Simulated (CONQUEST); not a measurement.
**Run report: GaAs, single-point calculation**

System: GaAs (P1, 8 atoms in the cell).
Method: Kohn-Sham DFT of a periodic cell, PBE, PseudoDojo NC PBE, no spin polarisation (CONQUEST 1.3).

The structure derives from a Materials Project entry. It belongs to a series of runs on one base structure; here: atoms moved at random by about 0.05 A.

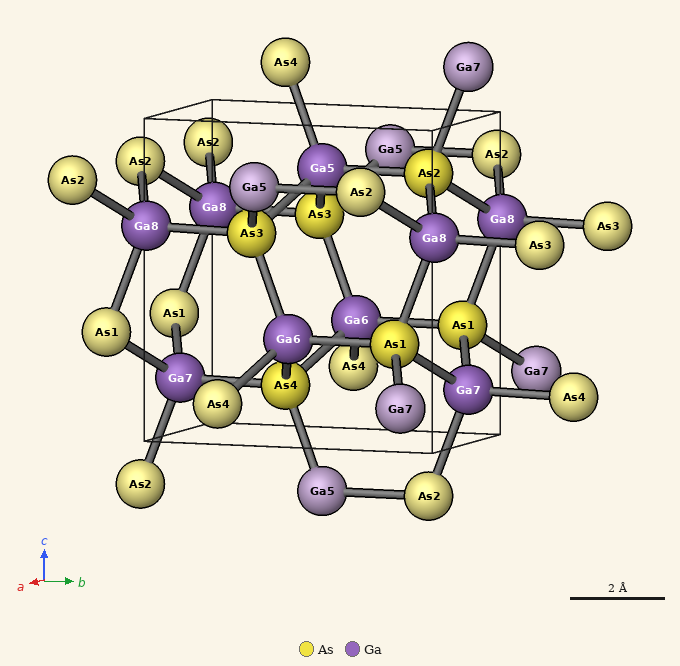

Fig. 1: The structure (ball-and-stick view of the cell of the calculation, seen slightly off an axis; neighbours outside the cell are drawn fainter; atoms are numbered from 1 in the order of the input). Near neighbours in the crystal (not all of them lie inside the picture): As has 4 Ga at 2.39 to 2.51 Å; Ga has 4 As at 2.39 to 2.51 Å.

Input:
```
IO.Title GaAs
IO.Coordinates coords.dat
IO.FractionalAtomicCoords T
IO.Iprint 2
IO.Iprint_init 1
General.NumberOfSpecies 2
General.PseudopotentialType hamann
AtomMove.TypeOfRun static
AtomMove.FullStress T
Grid.GridCutoff 120
DM.SolutionMethod diagon
Diag.MPMesh T
Diag.GammaCentred T
Diag.MPMeshX 5
Diag.MPMeshY 3
Diag.MPMeshZ 3
Diag.kT 0.00183747
minE.SCTolerance 1e-6
Basis.MultisiteSF T
Multisite.LFD T
Multisite.Smear T
SC.MaxIters 100
IO.AtomChargeOutput T
%block ChemicalSpeciesLabel
1 74.920 As
2 69.720 Ga
%endblock
%block As
Atom.NumberOfSupports 9
Atom.MultisiteRange 3
Atom.LFDRange 3
%endblock
%block Ga
Atom.NumberOfSupports 9
Atom.MultisiteRange 3
Atom.LFDRange 3
%endblock
```

Hardware: 1 thread of Intel Xeon @ 2.90GHz (Ice Lake), 192 GiB of memory available, shared host.

Launched with:
```bash
Conquest
```

Log:
```
Simulation cell dimensions:     7.5468 a0 x    12.4459 a0 x    13.0714 a0

      Atomic coordinates (a0)
         Atom         X         Y         Z  Species
            1    0.0716   10.8457    4.3700        1
            2    3.8450   10.8457   10.9057        1
            3    0.0309    4.6503    8.6191        1
            4    3.8043    4.6503    2.0834        1
            5    3.7417    6.2170   10.9186        2
            6    7.5151    6.2170    4.3829        2
            7    3.7437    0.0827    2.1984        2
            8    7.5171    0.0827    8.7341        2

         Monkhorst-Pack mesh:   5 x   3 x   3 gamma-centred
        This calculation includes non-local pseudopotentials,
         with a maximum core radius of      8.05697590

    Job title: GaAs
    Job to be run: static calculation

    Ground state search:
      Support functions represented with PAO basis
      Multi-site SFs used with local filter diagonalisation
      Non-spin-polarised electrons
      Solving for the K matrix using diagonalisation
      Using Fermi-Dirac smearing

    Integration grid size:     40 x   64 x   72

    Integration grid spacing:  0.189 a0 x 0.194 a0 x 0.182 a0

    Number of species:  2
    --------------------------------------------------------
    |   #  mass (au)  Charge (e)  SF Rad (a0)  NSF  Label  |
    --------------------------------------------------------
    |   1     74.920      15.000        9.962    9  As     |
    |   2     69.720      13.000       11.057    9  Ga     |
    --------------------------------------------------------

          PAOs are contracted to multi-site support functions
          SCF tolerance:                 0.00000100
          SCF iterations:               100

    The functional used will be GGA PBE96

           radial cut-off to be used is taken to be max PAO cut-off radius for this species:    6.962356

           greatest ang. mom. for making density from PAOs:  2

           radial cut-off to be used is taken to be max PAO cut-off radius for this species:    8.056976

           greatest ang. mom. for making density from PAOs:  2
    Minimum blocs/proc is     2880. Maximum blocs/proc is     2880
    set_atom_dens: In set_atomic_density, electrons :     112.000000000000
 matrix_size & matrix_size_padH =           72          72
    Init_SFcoeff: Time for making initial multi-site SF coeffficients:           6.34602400 ms

    Screened ion int: energy:    -570.768883118118 Ha

    new_SC_potl: Starting.  Tolerance:  0.10000E-05

    PulayMixSC: Starting Pulay mixing, A_up =  0.500 A_dn =  0.500
    PulayMixSC: Spin non-polarised calculation.
    Init_SFcoeff: Time for making initial multi-site SF coeffficients:           2.16920200 ms
          Harris-Foulkes Energy            :      -729.656875793514700 Ha
          GroundState Energy (E-(1/2)TS)   :      -729.656876188707542 Ha
          Free Energy (E-TS)               :      -729.656876583900271 Ha
          DFT Total Energy                 :      -729.537141845371139 Ha
          Total number of electrons        :       112.000000000001307
    PulayMixSC: Pulay iteration     1 residual:              0.14347E-02
    Init_SFcoeff: Time for making initial multi-site SF coeffficients:           3.09474100 ms
          Harris-Foulkes Energy            :      -729.573707804383844 Ha
          GroundState Energy (E-(1/2)TS)   :      -729.573757862879461 Ha
          Free Energy (E-TS)               :      -729.573807921375192 Ha
          DFT Total Energy                 :      -729.568123542983130 Ha
          Total number of electrons        :       112.000016124974380
    PulayMixSC: Pulay iteration     2 residual:              0.57301E-03
    Init_SFcoeff: Time for making initial multi-site SF coeffficients:           2.09127400 ms
          Harris-Foulkes Energy            :      -729.580335797785438 Ha
          GroundState Energy (E-(1/2)TS)   :      -729.580381346695617 Ha
          Free Energy (E-TS)               :      -729.580426895605910 Ha
          DFT Total Energy                 :      -729.580083685165164 Ha
          Total number of electrons        :       112.000019356967229
    PulayMixSC: Pulay iteration     3 residual:              0.21834E-03
    Init_SFcoeff: Time for making initial multi-site SF coeffficients:           2.98207500 ms
          Harris-Foulkes Energy            :      -729.581777691433444 Ha
          GroundState Energy (E-(1/2)TS)   :      -729.581830881122301 Ha
          Free Energy (E-TS)               :      -729.581884070811270 Ha
          DFT Total Energy                 :      -729.581418730136534 Ha
          Total number of electrons        :       112.000019621514227
    PulayMixSC: Pulay iteration     4 residual:              0.55418E-04
    Init_SFcoeff: Time for making initial multi-site SF coeffficients:           2.13962400 ms
          Harris-Foulkes Energy            :      -729.581271520471660 Ha
          GroundState Energy (E-(1/2)TS)   :      -729.581322160052991 Ha
          Free Energy (E-TS)               :      -729.581372799634323 Ha
          DFT Total Energy                 :      -729.581021900610835 Ha
          Total number of electrons        :       112.000019819689811
    PulayMixSC: Pulay iteration     5 residual:              0.31117E-04
    Init_SFcoeff: Time for making initial multi-site SF coeffficients:           1.96710100 ms
          Harris-Foulkes Energy            :      -729.580871421495544 Ha
          GroundState Energy (E-(1/2)TS)   :      -729.580922108231107 Ha
          Free Energy (E-TS)               :      -729.580972794966556 Ha
          DFT Total Energy                 :      -729.580869679907096 Ha
          Total number of electrons        :       112.000019732021414
    PulayMixSC: Pulay iteration     6 residual:              0.29821E-05
    Init_SFcoeff: Time for making initial multi-site SF coeffficients:           1.96153900 ms
          Harris-Foulkes Energy            :      -729.580857740933197 Ha
          GroundState Energy (E-(1/2)TS)   :      -729.580908556020177 Ha
          Free Energy (E-TS)               :      -729.580959371107156 Ha
          DFT Total Energy                 :      -729.580857509877319 Ha
          Total number of electrons        :       112.000019330314885
    PulayMixSC: Pulay iteration     7 residual:              0.11207E-05
    Init_SFcoeff: Time for making initial multi-site SF coeffficients:           2.93411600 ms
          Harris-Foulkes Energy            :      -729.580853414158128 Ha
          GroundState Energy (E-(1/2)TS)   :      -729.580904157468126 Ha
          Free Energy (E-TS)               :      -729.580954900778124 Ha
          DFT Total Energy                 :      -729.580853410398618 Ha
          Total number of electrons        :       112.000018991185271
    PulayMixSC: Pulay iteration     8 residual:              0.37286E-06
    PulayMixSC: Reached SCF tolerance of  0.37286E-06 after      8 iterations
      | Number of electrons      =       112.000019
      |* band energy as 2Tr[K.H] =      -103.100874698762368 Ha
      |  screened ion-ion energy =      -570.768883118118197 Ha
      |  Ha correction           =         5.012566269145524 Ha
      |  XC correction           =       -60.723663598691914 Ha
      | GS Energy as E-(1/2)TS   =      -729.580904157468126 Ha
      | Free Energy as E-TS      =      -729.580954900778124 Ha
      |* Harris-Foulkes energy   =      -729.580853414158128 Ha
      |* DFT total energy        =      -729.580853410398618 Ha
      |  estimated accuracy      =        -0.000000003759510 Ha

    force: Forces on atoms (Ha/a0)
    force:  Atom   X              Y              Z
    force:     1  -0.0137407954   0.0094215952   0.0021890926
    force:     2  -0.0137407954   0.0094215952   0.0021890926
    force:     3  -0.0072914912   0.0080352193   0.0195413172
    force:     4  -0.0072914912   0.0080352193   0.0195413172
    force:     5   0.0078243172  -0.0006026344  -0.0187170207
    force:     6   0.0078243172  -0.0006026344  -0.0187170207
    force:     7   0.0134535118  -0.0156106457  -0.0026244304
    force:     8   0.0134535118  -0.0156106457  -0.0026244304

    force: Maximum force :        0.01954132(Ha/a0) on atom         3 in z direction
    force: Force Residual:        0.02015843 Ha/a0
    force: Total stress:         -2.92601381    -1.34402293     0.43937622 GPa
                            -1.34214479    -5.97731209     1.28835373
                             0.43910309     1.29879078    -5.77125406
    force: Average pressure:      4.89152665 GPa

    force: Finished force
    get_E_and_F: Change in energy during last step of electronic optimisation:  0.43268E-05

    BIBLIOGRAPHY: Please consider citing the following references in the conquest.bib file

    CONQUEST:         Bowler2002pt, Miyazaki2004, Nakata2020
    Basis:            Bowler2019, Nakata2014, Nakata2015
    DM:               Bowler:2006xr
    Pseudopotentials: Hamann2013, Bowler2019
    XC functional:    Perdew1996
```

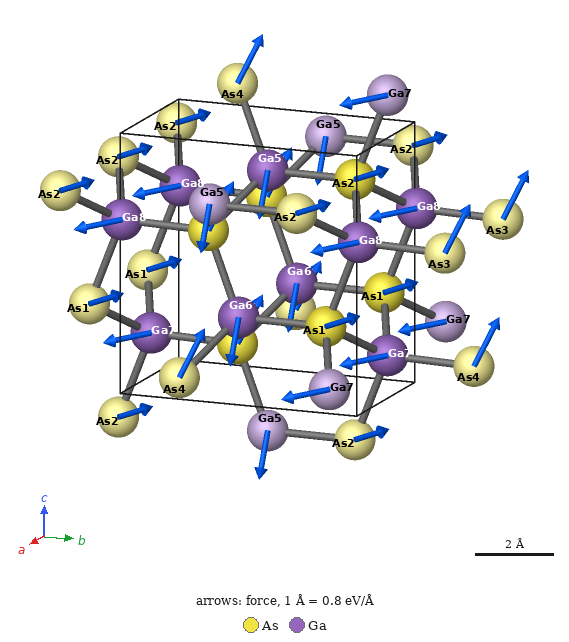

Fig. 2: Forces on the atoms as blue arrows (ball-and-stick view of the cell of the calculation, seen slightly off an axis; neighbours outside the cell are drawn fainter; atoms are numbered from 1 in the order of the input). The largest act on As3, As4 (1.15 eV/Å); Ga7, Ga8 (1.07 eV/Å); Ga5, Ga6 (1.04 eV/Å); As1, As2 (0.86 eV/Å). The geometry is not a stationary point of this energy.

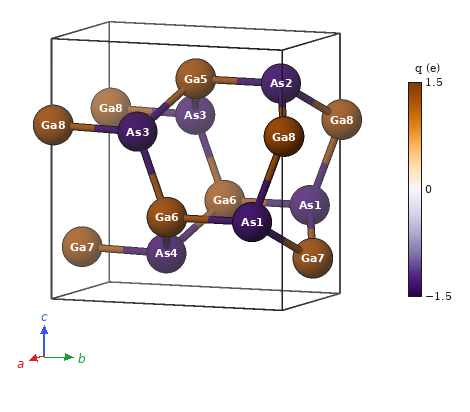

Fig. 3: Mulliken charges, as the colour of each atom (ball-and-stick view of the cell of the calculation, seen slightly off an axis; atoms are numbered from 1 in the order of the input). By element: As −1.40 to −1.37 and Ga +1.38 e.

Key numbers:

```tsv
quantity	value
outcome	converged
space group (tolerance 0.01 Å)	P1 (1)
electrons treated	112
free energy	−19852.9092 eV
Fermi energy	−4.497 eV
gap on the k-point mesh	0.12 eV
pressure	4.89 GPa
largest force (length of the vector)	1.149 eV/Å
wall time	2 min
peak memory	1.7 GiB
```
